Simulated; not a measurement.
# BaS: band edges and thermopower

BaS in the cubic space group Fm3̄m; a = 6.388 Å. The bands were computed in Quantum ESPRESSO with PBEsol and spin–orbit coupling on 14 × 14 × 14 k-points. The curves assume rigid bands and one relaxation time τ for all carriers.

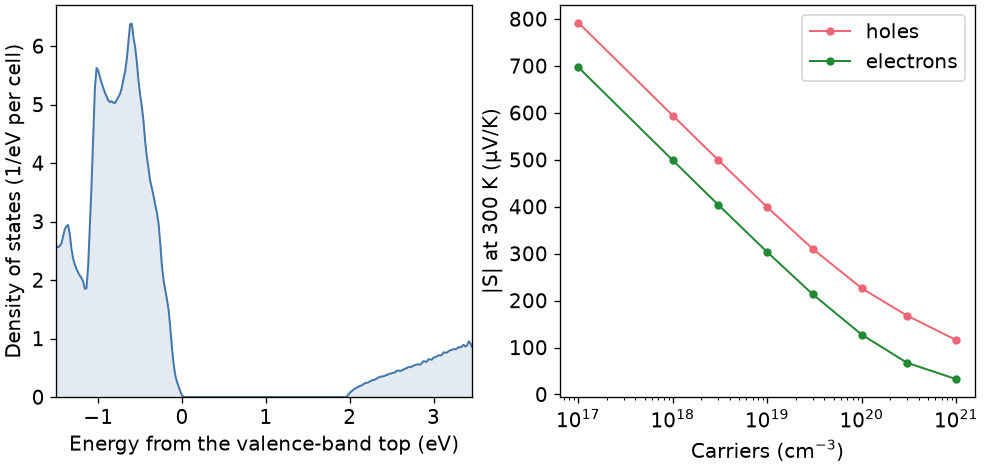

The computed gap is 1.97 eV; gaps from PBEsol are as a rule too small. Within 0.3 eV of the edges of the gap the cell has 0.40 states below and 0.055 above, both spins counted. Where an edge holds more states, the same number of carriers leaves the Fermi level further out of the band, so |S| is larger for holes: 226 against 127 µV/K for electrons at 10²⁰ cm⁻³.

Wall times in the study that this comes from, which may hold more runs than are used here (BaS, 2 atoms, cutoff 57 Ry), on shared hosts:

| program | run | level | k-mesh | dense mesh | hardware | runs | wall time |
| --- | --- | --- | --- | --- | --- | --- | --- |
| Quantum ESPRESSO's pw.x | SCF | PBEsol | 6×6×6 | – | 4 MPI ranks of Intel Xeon Platinum 8259CL at 2.50GHz (Skylake/Cascade Lake) | 7 | 9.2 to 18 s each |
| Quantum ESPRESSO's pw.x | SCF | PBEsol | 8×8×8 | – | 4 MPI ranks of Intel Xeon Platinum 8259CL at 2.50GHz (Skylake/Cascade Lake) | 1 | 17 s |
| Quantum ESPRESSO's pw.x | states at fixed density | PBEsol | 18×18×18 | 18×18×18 | 4 MPI ranks of Intel Xeon Platinum 8259CL at 2.50GHz (Skylake/Cascade Lake) | 1 | 72 s |
| Quantum ESPRESSO's pw.x | bands at fixed density | PBEsol | – | – | 4 MPI ranks of Intel Xeon Platinum 8259CL at 2.50GHz (Skylake/Cascade Lake) | 7 | 2.9 to 70 s each |
| Quantum ESPRESSO's ph.x | phonons by linear response | PBEsol | 8×8×8 | – | 4 MPI ranks of Intel Xeon Platinum 8259CL at 2.50GHz (Skylake/Cascade Lake) | 1 | 3.6 min |
| Quantum ESPRESSO's dynmat.x | zone-centre modes, IR and Raman | PBEsol | 8×8×8 | – | 1 thread of Intel Xeon Platinum 8259CL at 2.50GHz (Skylake/Cascade Lake) | 2 | 0.61 s each |
| Quantum ESPRESSO's pw.x | SCF | PBEsol, spin-orbit | 8×8×8 | – | 4 MPI ranks of Intel Xeon Platinum 8259CL at 2.50GHz (Skylake/Cascade Lake) | 1 | 84 s |
| Quantum ESPRESSO's pw.x | states at fixed density | PBEsol, spin-orbit | 14×14×14 | 14×14×14 | 4 MPI ranks of Intel Xeon Platinum 8259CL at 2.50GHz (Skylake/Cascade Lake) | 1 | 2.8 min |
| Quantum ESPRESSO's pw.x | bands at fixed density | PBEsol, spin-orbit | – | – | 4 MPI ranks of Intel Xeon Platinum 8259CL at 2.50GHz (Skylake/Cascade Lake) | 1 | 4.2 min |

Each time is that of one step. Some steps read the files of earlier runs, which need not all be listed here.

[This study's Quantum ESPRESSO runs used version 7.5.]
